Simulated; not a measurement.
# How the magnetic order of EuF₂ melts

EuF₂, cubic, space group Fm3̄m (No. 225), a = 5.796 Å. Classical Heisenberg spins (768 of them), simulated by Monte Carlo with exchange couplings computed with LDA with a Hubbard term (U − J = 6.0 eV on Eu, a chosen value on which the result depends).

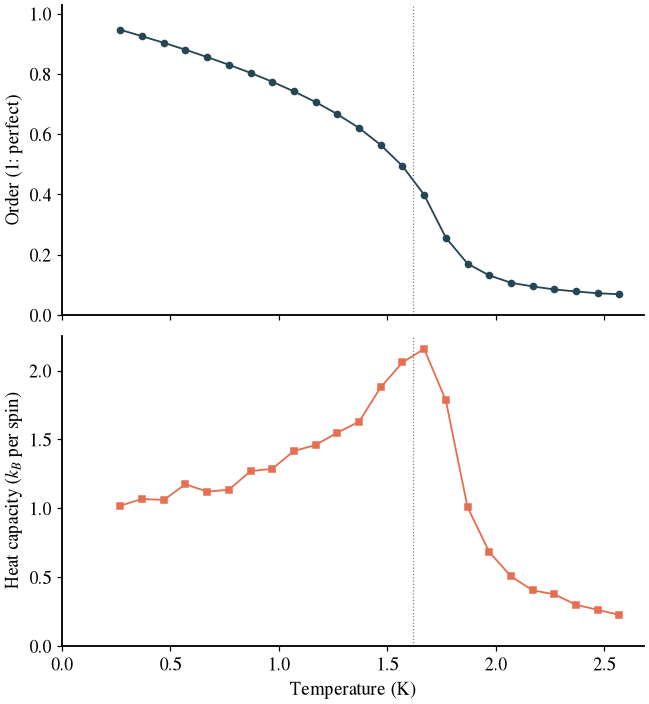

The heat capacity peaks near 1.6 K, where the antiferromagnetic order breaks down; the grid of temperatures makes this uncertain by some 0.1 K. Mean-field theory with the same couplings puts the transition at 2.2 K, about 40 % higher, because it leaves out the fluctuations of neighbouring spins. Couplings and temperature belong to the order that was computed; the real material may order differently. Above the peak a little order remains because the simulated piece of crystal is finite, and the scatter of the points is statistical. Towards low temperature the heat capacity tends to one k_B per spin, not to zero: the spins are classical vectors.

Run time: 3.4 min on 4 threads of Arm Neoverse V1, shared host (SCF, exchange couplings and bands, from a saved state, LDA+U, spin-polarised, EuF2, 6 atoms, k-mesh 8×4×8, cutoff 420 eV). The earlier runs whose files it reads are not counted.
